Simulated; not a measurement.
# Charge states of Br_F in YF₃

Br on an F site (Br_F) in YF₃ (Pnma), in a supercell of 64 atoms, by LDA. Formation energies are given with chemical potentials of the pure elements. For F that is the F-rich limit. Other conditions shift all charge states alike, by an amount that depends on the compounds of Br too. Each straight piece belongs to one charge state, whose charge is the slope; dots mark the transition levels.

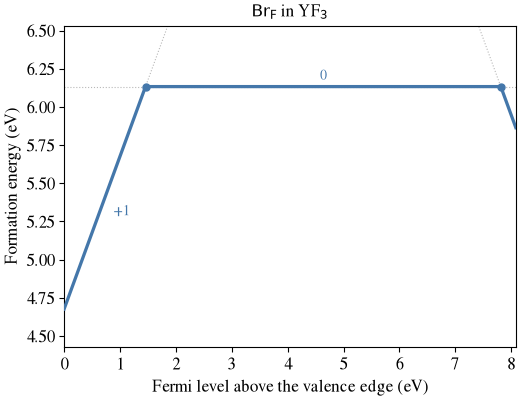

## Questions

1. Which charge state is the lowest with the Fermi level 4.8 eV above the valence edge, and what does the defect cost there?
2. Where is the level ε(+1/0)?
3. Does it act as a donor or an acceptor when the Fermi level is in the middle of the gap?

## Answers

1. 0, at 6.13 eV.
2. 1.46 eV above the valence edge, which is 6.63 eV below the conduction edge.
3. Neither: it is neutral there.

Charge states from +1 to −1 were run. The corrections for finite cell size reach 0.46 eV. The gap of 8.08 eV is that of LDA, which is as a rule too small; with a hybrid functional levels can move by an eV or more too. Br is taken from the pure element. If one of its compounds is more stable under these conditions, the defect costs more, by the same amount in every charge state.

Values given without a source come from calculations.

Wall times in the study that this comes from, which may hold more runs than are used here, all on 4 threads of Arm Neoverse V1, shared host:

| run | level | formula | atoms | charge | k-mesh | cutoff | wall time |
| --- | --- | --- | --- | --- | --- | --- | --- |
| cell relaxation | LDA | YF3 | 16 | 0 | 5×4×7 | 420 eV | 57 s |
| DFPT phonons | LDA | YF3 | 16 | 0 | 4×4×6 | 420 eV | 7.9 min |
| relaxation of atoms | LDA, spin-polarised | Y16BrF47 | 64 | -1 | 1×1×1 | 420 eV | 4.2 min |
| relaxation of atoms | LDA | Y16BrF47 | 64 | 0 | 1×1×1 | 420 eV | 72 s |
| relaxation of atoms | LDA, spin-polarised | Y16BrF47 | 64 | +1 | 1×1×1 | 420 eV | 3.1 min |
| relaxation of atoms | LDA | YF3 | 32 | 0 | 1×1×2 | 420 eV | 4.8 s |
| SCF and fields at the nuclei | LDA, spin-polarised | Y16BrF47 | 64 | -1 | 1×1×1 | 420 eV | 54 s |
| SCF | LDA | Y16BrF47 | 64 | 0 | 1×1×1 | 420 eV | 20 s |
| SCF and fields at the nuclei | LDA, spin-polarised | Y16BrF47 | 64 | +1 | 1×1×1 | 420 eV | 52 s |
| SCF and bands | LDA | YF3 | 32 | 0 | 1×1×2 | 420 eV | 7.1 min |
| place-levels (post-processing) | LDA | Y16BrF47 | 64 | 0 | – | – | 0.22 s |

Each time is that of one step. Some steps read the files of earlier runs, which need not all be listed here.
